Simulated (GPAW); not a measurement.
# BN: ε₂ on two meshes of k-points

BN in the hexagonal space group P6₃/mmc; a = 2.498 Å and c = 6.636 Å. Two runs with PBE in GPAW differ in the mesh of k-points alone. The plot shows ε₂ for a field across the optic axis, with Lorentzian lines of 0.24 eV full width.

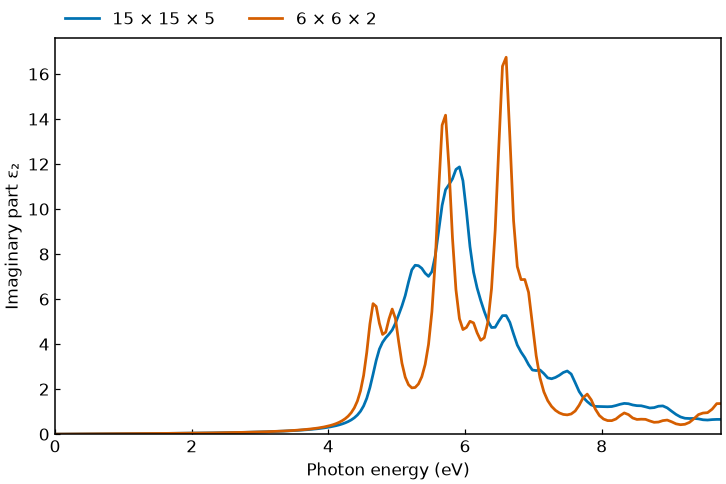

The two curves differ by up to 69 % of the tallest peak. The coarse mesh has peaks at 4.7 and 6.6 eV where the fine one gives less than two thirds of the height. With few points each transition shows as a line of its own, so such peaks belong largely to the sampling, not to the crystal. The finer curve still shows ripples too, so it isn't settled either. The dielectric constant ε∞ is less sensitive: 4.58 on the coarse mesh and 4.60 on the fine one.

Unless a measurement is named, the values are calculated.

Measured cost of this study's runs, whether or not they are used above (GPAW, PBE, BN, 4 atoms, cutoff 550 eV), all on 1 thread of Arm Neoverse V2, shared host:

| run | k-mesh | local-field cutoff | wall time |
| --- | --- | --- | --- |
| dielectric function | 15×15×5 | 70 eV | 8.2 s |
| SCF | 12×12×4 | – | 13 s |
| states at fixed density | 6×6×2 | – | 7.9 s |
| dielectric function | 6×6×2 | 70 eV | 2.5 s |

Each time is that of one step. Some steps read the files of earlier runs, which need not all be listed here.
